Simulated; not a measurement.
**Heat carried by phonons in Ge (Germanium, Fd-3m)**

How well does the lattice of Germanium conduct heat?

Method: DFT LDA, scalar-relativistic, plane waves, PAW; PAW set soft_1.

The experiments to compare with:

For Ge, diamond (bulk germanium, literature value), “Evidence for spin-to-charge conversion by Rashba coupling in metallic states at the Fe/Ge(111) interface” (2016, pmc:5171917) quotes earlier work: lattice constant a (cubic lattice constant, quoted experimental value) 5.657 Å [quoted experimental value, passing remark in the paper's theory part; no source or …].

“Acceptor defects in polycrystalline Ge layers evaluated using linear regression analysis” (2022, pmc:9440008) quotes from earlier work for Ge, diamond cubic (single-crystal Ge wafer used as reference): Raman mode (Ge-Ge optical phonon peak at zone centre) 300 cm⁻¹ [reference value quoted for a single-crystal Ge substrate; passage does not show it was …].

## (1) The starting structure

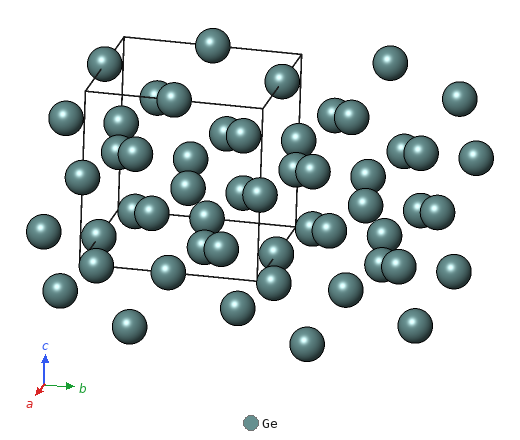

The starting structure, seen slightly off an axis (germanium teal). 2×2×1 cells are drawn. This picture shows the conventional cell, with its axes. Some periodic images of atoms are drawn too.

## (2) A first coarse run

Before spending time, one coarse run tells the gap and the pressure of the starting cell.

input.yaml

```yaml
crystal:
  lattice:
    - [0.0, 2.82891, 2.82891]
    - [2.82891, 0.0, 2.82891]
    - [2.82891, 2.82891, 0.0]
  atoms:
    - { symbol: Ge, position: [0.0, 0.0, 0.0] }
    - { symbol: Ge, position: [0.25, 0.25, 0.25] }
kpoints:
  mp_grid: { grid: [6, 6, 6] }
hamiltonian:
  xc: lda
  pseudopotentials: { kind: paw, paw: { folder: soft_1 }, xc_functional: pbe }
scf:
  occupations: { method: gaussian, width: 0.1 }
  lower_state_search: "off"
output:
  forces: true
  stress: true
  eigenvalues: true
```

The run is started by

```console
$ dft run input.yaml --threads 18 --pin off --max-ram 92160MiB --backend cuda --events-out ev --progress --plain --runs-dir out
```

Numbers of over 12 decimals in the logs are rounded to 6 here.

Log:

```text
Engine: dft, aarch64-unknown-linux-gnu
Pseudopotentials: kind: paw
Pseudopotential: Ge, paw, valence charge 14, recommended cutoff 420 eV (normal), soft_1/Ge.paw
Functional definition: SPW92
  exchange = slater_x
  correlation = pw_c
device memory: the entry about to start is reckoned to put 0.7 GiB on a device that reports 182.5 GiB free
GPU FFT provider: cuFFT
GPU libraries: cuBLAS 13.8.1, cuFFT 12.4.0, cuSOLVER 12.3.2
GPU matrix products: emulated (plane waves: as basis.precision tells), large ones in fixed point in workspaces of 1.00 GiB
Crystal: 2 atoms, lattice volume = 45.278 Å³
Basis set: ecut = 420 eV, 893 PW (Γ)
Bands: 18, of which v1, the nominal top of the filled ones, is band 14 counted from 1 (13 counted from 0)
Symmetry: 48 space group operations
Space group: Fd-3m (ITA 227), of the structure as read, at distance tolerance 3.6e-5 Å
k-points: 16 of 216
Non-local potential: Ge, projectors of the file, l = 0: 2, l = 1: 2, l = 2: 3, l = 3: 1
PAW form: soft (Blöchl's): semilocal exchange-correlation on the pseudo side does not see the compensation charge
PAW frozen core: Ge, regenerated for the run's functional, and the local potential with it (the file was generated under x = pbe(κ = 0.804, μ = 0.219515), c = pbe(β = 0.066725))
PAW one-centre angular grid: Ge, 590 points (default); XC on 64 Gauss nodes
Initial density: superposition of atomic densities (chi_scale 0.1, normalization cell)
Initial wavefunctions: pseudopotential atomic-orbital guess
GPU buffer pool allocated for 19683 grid points (all kernels)
GPU transforms: local potential and band sums: pruned to the plane-wave sphere, on 25×27×27
Functional: x = slater, c = lda
SCF iter   1: F=—  HF=-8431.541825 eV  |F-HF|=—  |Δ(HF+E_count)|=         —  Δρ=3.52e-2  dr2=5.15e-1  ethr=3.10e-3  ⟨swp⟩=5.1  Hψ=1343  notcnv=0
preconditioner: auto → none  [insulator: Δε(μ)=0.189 eV  Ē_g=23.394 eV  σ=0.100 eV  W_gap=0.64  n_scr=14 (ndim 8)  ℏωp=29.2 eV  f_vac=0.000  D(μ)=0.16/eV (n_scr^D=0)  ε∞_Penn≈2.6]
SCF iter   2: F=—  HF=-8431.418948 eV  |F-HF|=—  |Δ(HF+E_count)|=   1.23e-1  Δρ=1.59e-2  dr2=8.34e-2  ethr=1.84e-3  ⟨swp⟩=2.0  Hψ=476  notcnv=0
SCF iter   3: F=—  HF=-8431.404041 eV  |F-HF|=—  |Δ(HF+E_count)|=   1.49e-2  Δρ=2.23e-3  dr2=5.76e-4  ethr=2.98e-4  ⟨swp⟩=2.0  Hψ=416  notcnv=0
SCF iter   4: F=—  HF=-8431.404247 eV  |F-HF|=—  |Δ(HF+E_count)|=   2.06e-4  Δρ=4.82e-4  dr2=8.39e-5  ethr=2.06e-6  ⟨swp⟩=2.0  Hψ=470  notcnv=0
SCF iter   5: F=—  HF=-8431.404065 eV  |F-HF|=—  |Δ(HF+E_count)|=   1.81e-4  Δρ=5.50e-5  dr2=8.04e-7  ethr=3.00e-7  ⟨swp⟩=2.0  Hψ=514  notcnv=0
SCF iter   6: F=—  HF=-8431.404062 eV  |F-HF|=—  |Δ(HF+E_count)|=   3.35e-6  Δρ=3.83e-5  dr2=3.39e-7  ethr=3.57e-10  ⟨swp⟩=6.2  Hψ=1363  notcnv=0
SCF iter   7: F=-8431.404062 eV  HF=-8431.404062 eV  |F-HF|=1.36e-8  |Δ(HF+E_count)|=   3.42e-7  Δρ=5.01e-6  dr2=5.03e-9  ethr=3.57e-10  ⟨swp⟩=2.9  Hψ=1089  notcnv=0
SCF 1 converged in 7 iterations: F = -8431.404062 eV  dr2 = 5.03e-9
  greatest PAW one-centre occupation: 0.998 electrons in one spin orbital (limit 2), on the Ge atom at site 1 (counted from 0), in its partial waves of l = 2
SCF converged after 7 iterations
Free energy (F): -8431.404062 eV
Harris-Foulkes:  -8431.404062 eV  (|F-HF|=1.36e-8)
Internal energy: -8431.402560 eV  (E = F + TS)
E sigma→0 (E₀):  -8431.403311 eV
Entropy (-TS):   -0.001501 eV (-0.751 meV/atom)
Fermi energy:    8.221321 eV
--- Per-component energies (eV) ---
  E_band       = -310.908765
  E_kinetic    = 186.718667
  E_local      = -4512.062031  (includes V_loc(G=0)·N_el)
  E_nonlocal   = 441.995849
  E_hartree    = 2147.299704
  E_xc         = -142.908718
  E_vxc        = -131.363812  (∫ρ·V_xc dr)
  E_paw        = -3869.128013  (= ΣΔE_a)
  E_vpaw       = -590.791817  (= ΣTr[D̂ρ^β])
  E_aug_tail   = 0.000037  (compensation charges beyond the density's cutoff)
  E_ewald      = -2687.134708
  E_core_change = 3.816653  (= ΣΔE_core)
  E_smearing   = -0.001501  (= −TS)
  E_closure    = -0.000000  (closes the sum)
  Σ components = -8431.404062   (vs F -8431.404062, Δ=0.00e0)
--- Forces (eV/Å), atoms counted from 1 ---
  atom   1  Ge     0.00000000    -0.00000000    -0.00000000
  atom   2  Ge     0.00000000     0.00000000     0.00000000
  max |Σ_I F_I| component: 1.11e-16 eV/Å
--- Stress (GPa, compression-positive) ---
       -1.170272       0.000000      -0.000000
       -0.000000      -1.170272       0.000000
       -0.000000       0.000000      -1.170272
  P = ⅓ Tr σ = -1.1703 GPa (-11.703 kbar)
--- Band table (eV; the first three rows and the last of 16) ---
  k-point 0: bands = [... 10 lower, -4.5768, 8.0524, 8.2376, 8.2376, 8.2376, 10.7613, 10.7613, 10.7613]
  k-point 1: bands = [... 10 lower, -4.2411, 5.0013, 7.7152, 7.7152, 9.0693, 11.4508, 11.4508, 12.2953]
  k-point 2: bands = [... 10 lower, -3.3107, 2.0970, 7.0713, 7.0713, 8.5116, 11.9811, 11.9811, 15.1296]
  k-point 15: bands = [... 10 lower, -0.6290, -0.6290, 4.4942, 4.4942, 10.8560, 10.8560, 14.7235, 14.7235]
```

Wall time 2 s (1 × NVIDIA GB200 with 18 threads of Arm Neoverse V2, shared host); peak memory 1.1 GiB.

The column dr2 measures how far the density is from self-consistency, as an energy; F and HF (Harris–Foulkes) agree once it is small.

This step gave:

```
pressure          : -1.170 GPa
volume per atom   : 22.64 Å³/atom
gap on the k-mesh : 0 eV
```

The start is under -1.2 GPa at this level and looks like a metal on this mesh.

## (3) Finding the static equilibrium

Phonons are second derivatives about a minimum, so cell and atoms are relaxed first, inside the symmetry of the start.

input.yaml: that of step 2 with these lines changed.

```diff
@@ -9,3 +9,3 @@
 kpoints:
-  mp_grid: { grid: [6, 6, 6] }
+  mp_grid: { grid: [14, 14, 14] }
 hamiltonian:
@@ -20 +20,6 @@
   eigenvalues: true
+relax:
+  adjacent_minimum: "off"
+  f_tol: 0.005
+  max_steps: 80
+  cell: { stress_tol: 0.05 }
```

Log:

```text
[...]
Crystal: 2 atoms, lattice volume = 45.278 Å³
Basis set: ecut = 420 eV, 893 PW (Γ)
Bands: 18, of which v1, the nominal top of the filled ones, is band 14 counted from 1 (13 counted from 0)
Symmetry: 48 space group operations
[...]
k-points: 104 of 2744
[...]
SCF iter   1: F=—  HF=-8431.583239 eV  |F-HF|=—  |Δ(HF+E_count)|=         —  Δρ=3.46e-2  dr2=4.96e-1  ethr=3.10e-3  ⟨swp⟩=5.1  Hψ=8746  notcnv=0
[...]
SCF iter   2: F=—  HF=-8431.465354 eV  |F-HF|=—  |Δ(HF+E_count)|=   1.18e-1  Δρ=1.57e-2  dr2=8.10e-2  ethr=1.77e-3  ⟨swp⟩=2.0  Hψ=3115  notcnv=0
[...]
SCF iter   7: F=-8431.450954 eV  HF=-8431.450954 eV  |F-HF|=1.14e-8  |Δ(HF+E_count)|=   3.02e-7  Δρ=4.70e-6  dr2=4.36e-9  ethr=3.57e-10  ⟨swp⟩=3.0  Hψ=7084  notcnv=0
SCF 1 converged in 7 iterations: F = -8431.450954 eV  dr2 = 4.36e-9
[...]
relax step   1: F+E_penalty+E_count = -8431.45095362 eV  Δ(F+E_penalty+E_count) = +0.000e0 eV  max|allowed force component| = 9.252e-18 eV/Å  Δτ_max = 0.0000 Å  P = -1.315 GPa  Ω = 45.278 Å³  (7 SCF iters, dr2 threshold 1.00e-7 eV, accepted)
[...]
Crystal: 2 atoms, lattice volume = 44.578 Å³
[...]
iter 1 solved again at ethr=1.25e-6 eV; its pass at ethr=3.10e-3 eV (dr2=3.51e-4 eV) is discarded
[...]
SCF iter   2: F=—  HF=-8431.454573 eV  |F-HF|=—  |Δ(HF+E_count)|=   3.44e-5  Δρ=5.26e-4  dr2=1.75e-4  ethr=1.19e-6  ⟨swp⟩=1.0  Hψ=1872  notcnv=0
[...]
SCF iter   5: F=-8431.454561 eV  HF=-8431.454561 eV  |F-HF|=1.07e-8  |Δ(HF+E_count)|=   8.05e-7  Δρ=1.37e-5  dr2=7.78e-8  ethr=7.14e-10  ⟨swp⟩=3.5  Hψ=8925  notcnv=0
SCF 2 converged in 5 iterations: F = -8431.454561 eV  dr2 = 7.78e-8
[...]
relax step   2: F+E_penalty+E_count = -8431.45456055 eV  Δ(F+E_penalty+E_count) = -3.607e-3 eV  max|allowed force component| = 1.850e-17 eV/Å  Δτ_max = 0.0000 Å  P = -0.258 GPa  Ω = 44.578 Å³  energy of the carried Pulay correction = +1.351e-4 eV  (5 SCF iters, dr2 threshold 2.00e-7 eV, accepted)
[...]
Crystal: 2 atoms, lattice volume = 44.410 Å³
[...]
SCF iter   3: F=-8431.454725 eV  HF=-8431.454725 eV  |F-HF|=1.06e-7  |Δ(HF+E_count)|=   3.69e-7  Δρ=2.14e-5  dr2=6.47e-8  ethr=5.97e-10  ⟨swp⟩=3.2  Hψ=7959  notcnv=0
SCF 3 converged in 3 iterations: F = -8431.454725 eV  dr2 = 6.47e-8
relax step   3: F+E_penalty+E_count = -8431.45472462 eV  Δ(F+E_penalty+E_count) = -1.641e-4 eV  max|allowed force component| = 4.163e-17 eV/Å  Δτ_max = 0.0000 Å  P = +0.009 GPa  Ω = 44.410 Å³  energy of the carried Pulay correction = +1.678e-4 eV  (3 SCF iters, dr2 threshold 1.67e-7 eV, accepted)
[...]
SCF iter   1: F=—  HF=-8431.454518 eV  |F-HF|=—  |Δ(HF+E_count)|=         —  Δρ=2.24e-5  dr2=5.02e-8  ethr=2.08e-7  ⟨swp⟩=2.4  Hψ=12922  notcnv=0
[...]
SCF iter   2: F=—  HF=-8431.454558 eV  |F-HF|=—  |Δ(HF+E_count)|=   3.99e-5  Δρ=1.03e-5  dr2=2.20e-8  ethr=1.79e-10  ⟨swp⟩=2.0  Hψ=3333  notcnv=0
[...]
SCF iter   5: F=-8431.454558 eV  HF=-8431.454558 eV  |F-HF|=0.00e0  |Δ(HF+E_count)|=  4.37e-11  Δρ=3.67e-8  dr2=1.87e-13  ethr=1.00e-12  ⟨swp⟩=5.0  Hψ=7693  notcnv=0
SCF 4 converged in 5 iterations: F = -8431.454558 eV  dr2 = 1.87e-13
relax step   4: F+E_penalty+E_count = -8431.45455759 eV  Δ(F+E_penalty+E_count) = +1.670e-4 eV  max|allowed force component| = 5.233e-17 eV/Å  Δτ_max = 0.0000 Å  P = +0.008 GPa  Ω = 44.410 Å³  stress off target by 7.98e-3 GPa  SCF on the basis re-selected at this cell (its energy is not comparable with the rows above)  (5 SCF iters)
basis re-selected at this cell: Δ(F+E_penalty+E_count) = +1.670e-4 eV, ΔP = -0.001 GPa vs the last step (what re-selecting the basis moved, of the pressure what is left beyond the Pulay correction that the steps carried, after the strain that the cell walked since its last selection, with what the two solves' SCF thresholds leave and, on support functions, any second-order correction that the steps lacked; it is no m [...]
SCF converged after 5 iterations
Free energy (F): -8431.454558 eV
[...]
Internal energy: -8431.454346 eV  (E = F + TS)
E sigma→0 (E₀):  -8431.454452 eV
Entropy (-TS):   -0.000211 eV (-0.106 meV/atom)
Fermi energy:    8.511994 eV
[...]
--- Stress (GPa, compression-positive) ---
        0.007983      -0.000000       0.000000
       -0.000000       0.007983      -0.000000
        0.000000      -0.000000       0.007983
  P = ⅓ Tr σ = 0.0080 GPa (0.080 kbar)
--- Band table (eV; the first three rows and the last of 104) ---
  k-point 0: bands = [... 10 lower, -4.4755, 8.4767, 8.4858, 8.4858, 8.4858, 11.0224, 11.0224, 11.0224]
  k-point 1: bands = [... 10 lower, -4.4121, 7.1506, 8.3562, 8.3562, 9.3625, 11.1943, 11.1943, 11.3005]
  k-point 2: bands = [... 10 lower, -4.2234, 5.7293, 8.0610, 8.0610, 9.4592, 11.5857, 11.5857, 12.2359]
  k-point 103: bands = [... 10 lower, -0.4280, -0.4280, 4.5128, 4.5128, 12.1310, 12.1310, 13.8650, 13.8650]
--- Relaxed structure (3 steps of the walk, 3 accepted, 1 SCFs on fresh bases) ---
  F+E_penalty+E_count = -8431.45455759 eV   max|allowed force component| = 5.233e-17 eV/Å   (the final SCF, on the basis selected at the relaxed cell)
  cell:  # Å, volume = 44.4098 Å³
    - [0, 2.810711, 2.810711]
    - [2.810711, 0, 2.810711]
    - [2.810711, 2.810711, 0]
  atoms:
    - { symbol: Ge, position: [0, 0, 0] }
    - { symbol: Ge, position: [0.25, 0.25, 0.25] }
```

Wall time 2.8 s (1 × NVIDIA GB200 with 18 threads); peak memory 1.1 GiB.

Step by step:

| step | energy less that of the first step (eV) | largest force component (eV/Å) | pressure (GPa) | volume (Å³) |
| --- | --- | --- | --- | --- |
| 1 | 0.0000 | 0.0000 | -1.32 | 45.28 |
| 2 | -0.0036 | 0.0000 | -0.26 | 44.58 |
| 3 | -0.0038 | 0.0000 | 0.01 | 44.41 |
| 4* | -0.0036 | 0.0000 | 0.01 | 44.41 |

Relaxation steps marked * repeat the geometry before them on a plane-wave basis chosen anew for their cell, so energy and pressure can jump there.

Forces are held to the 48 operations that the run works with; a distortion that breaks them can't arise in this run.

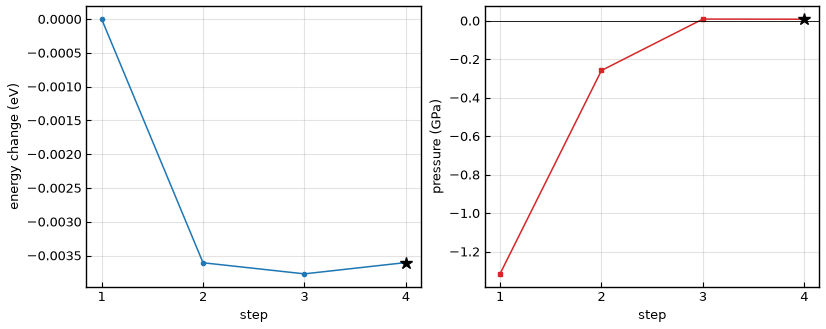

Energy and pressure along the relaxation. Stars mark steps on a basis chosen anew.

| conventional cell, symmetrised | before | after | change |
| --- | --- | --- | --- |
| a (Å) | 5.658 | 5.621 | -0.6 % |
| b (Å) | 5.658 | 5.621 | -0.6 % |
| c (Å) | 5.658 | 5.621 | -0.6 % |
| volume (Å³/atom) | 22.64 | 22.20 | -1.9 % |

The relaxed structure:

```cif
data_structure
_symmetry_space_group_name_H-M 'P 1'
_symmetry_Int_Tables_number 1
_cell_length_a 3.9749
_cell_length_b 3.9749
_cell_length_c 3.9749
_cell_angle_alpha 60.000
_cell_angle_beta 60.000
_cell_angle_gamma 60.000
_cell_volume 44.41
loop_
_atom_site_label
_atom_site_type_symbol
_atom_site_fract_x
_atom_site_fract_y
_atom_site_fract_z
_atom_site_occupancy
Ge1 Ge 0.00000 0.00000 0.00000 1
Ge2 Ge 0.25000 0.25000 0.25000 1
```

This step gave:

```yaml
pressure: 0.007983 GPa
volume_per_atom: 22.20 Å³/atom
```

The relaxation ends with a pressure of 0.01 GPa.

## (4) Tight relaxation

The thresholds are tightened for a last relaxation ahead of the phonons, and where mesh or smearing change with them the cell follows.

input.yaml, the sections that differ from step 3:

```yaml
crystal:
  lattice:
    - [0.0, 2.8107113901, 2.8107113901]
    - [2.8107113901, 0.0, 2.8107113901]
    - [2.8107113901, 2.8107113901, 0.0]
  atoms:
    - { symbol: Ge, position: [0.0, 0.0, 0.0] }
    - { symbol: Ge, position: [0.25, 0.25, 0.25] }
kpoints:
  mp_grid: { grid: [15, 15, 15] }
scf:
  occupations: { method: methfessel_paxton, width: 0.2 }
  lower_state_search: "off"
relax:
  adjacent_minimum: "off"
  f_tol: 0.001
  max_steps: 60
  cell: { stress_tol: 0.01 }
# hamiltonian, output: as in step 3
```

Log:

```text
[...]
GPU FFT provider: cuFFT
GPU libraries: cuBLAS 13.8.1, cuFFT 12.4.0, cuSOLVER 12.3.2
[...]
Crystal: 2 atoms, lattice volume = 44.410 Å³
Basis set: ecut = 420 eV, 893 PW (Γ)
Bands: 18, of which v1, the nominal top of the filled ones, is band 14 counted from 1 (13 counted from 0)
Symmetry: 48 space group operations
[...]
k-points: 120 of 3375
[...]
k-point 119: bands = [... 10 lower, -0.7080, -0.1426, 4.2740, 4.7584, 12.0133, 13.0781, 13.4369, 13.4697]
--- Relaxed structure (1 steps of the walk, 1 accepted, 1 SCFs on fresh bases) ---
[...]
cell:  # Å, volume = 44.4098 Å³
    - [0.0, 2.8107113901, 2.8107113901]
    - [2.8107113901, 0.0, 2.8107113901]
    - [2.8107113901, 2.8107113901, 0.0]
  atoms:
    - { symbol: Ge, position: [0.0, 0.0, 0.0] }
    - { symbol: Ge, position: [0.25, 0.25, 0.25] }
[key lines of the parts left out:]
SCF converged after 5 iterations
Free energy (F): -8431.454572 eV
Fermi energy:    8.511582 eV
P = ⅓ Tr σ = 0.0082 GPa (0.082 kbar)
```

Run time: 2.1 s. Hardware: 1 × NVIDIA GB200 with 18 threads; peak memory 1.1 GiB; 5.2 s of CPU time.

Little changed from the start: no atom moved by 0.005 Å and no cell edge by 0.1 %.

This step gave:

```yaml
pressure: 0.008215 GPa
```

The residual pressure is 0.0082 GPa, small enough for phonons.

## (5) An input with a fault

This input was changed on purpose, to see how the program answers.

input.yaml, the sections that differ from step 4:

```yaml
kpoints:
  mp_grid: { grid: [13, 13, 13] }
scf:
  occupations: { method: methfessel_paxton, width: 0.2 }
  lower_state_search: "off"
  max_iter: 50
output:
  eigenvalues: true
phonons:
  supercell: [2, 2, 2]
  dielectric: false
  third_order: { supercell: [2, 2, 2], pair_cutoff: 2.584 }
  lattice_thermal_conductivity:
    qmesh: [9, 9, 9]
    temperatures: [300]
    isotope_mass_variance: [{ species: Ge, variance: 0.0005867 }]
# crystal, hamiltonian: as in step 4
# relax: removed
```

Log:

```text
Error: 6 input errors — fix all and re-run
  1. invalid value for `phonons.supercell`: axis 0: the count 2 must divide kpoints.mp_grid.grid dimension 13 — the displaced supercells solve the k-mesh folded onto them, whose points must be the deck's own; the next dimension that the batch's repeats divide is 14
  2. invalid value for `phonons.supercell`: axis 1: the count 2 must divide kpoints.mp_grid.grid dimension 13 — the displaced supercells solve the k-mesh folded onto them, whose points must be the deck's own; the next dimension that the batch's repeats divide is 14
  3. invalid value for `phonons.supercell`: axis 2: the count 2 must divide kpoints.mp_grid.grid dimension 13 — the displaced supercells solve the k-mesh folded onto them, whose points must be the deck's own; the next dimension that the batch's repeats divide is 14
  4. invalid value for `phonons.third_order.supercell`: axis 0: the count 2 must divide kpoints.mp_grid.grid dimension 13 — the displaced supercells solve the k-mesh folded onto them, whose points must be the deck's own; the next dimension that the batch's repeats divide is 14
  5. invalid value for `phonons.third_order.supercell`: axis 1: the count 2 must divide kpoints.mp_grid.grid dimension 13 — the displaced supercells solve the k-mesh folded onto them, whose points must be the deck's own; the next dimension that the batch's repeats divide is 14
  6. invalid value for `phonons.third_order.supercell`: axis 2: the count 2 must divide kpoints.mp_grid.grid dimension 13 — the displaced supercells solve the k-mesh folded onto them, whose points must be the deck's own; the next dimension that the batch's repeats divide is 14
```

Run time: 0.03 s. Hardware: 18 threads; peak memory 0.035 GiB.

The input was rejected at the start.

The program's message: “Error: 6 input errors — fix all and re-run
  1. invalid value for `phonons.supercell`: axis 0: the count 2 must divide kpoints.mp_grid.grid dimension 13 — the displaced supercells solve the k-mesh fol …”

The fault put into the input: a k mesh that the supercell doesn't divide.

(Continued in part 2 of 3.)

[Logs are printed without paths, hosts, clocks, repeated set-up lines and the standing remarks that a program may print on its own settings, such as how far it seeks lower states.]

[Hosts, paths, dates, database ids (printed as entryN), source tags and the programs' standing remarks are cut or masked in the printed files.]

[A step with changed settings may run another functional than the one named; its input shows which.]

[Pressures of single members of a volume series are the stress at the run's cutoff; with an incomplete basis they can lie off −dE/dV of the same runs, and they are not shown converged.]
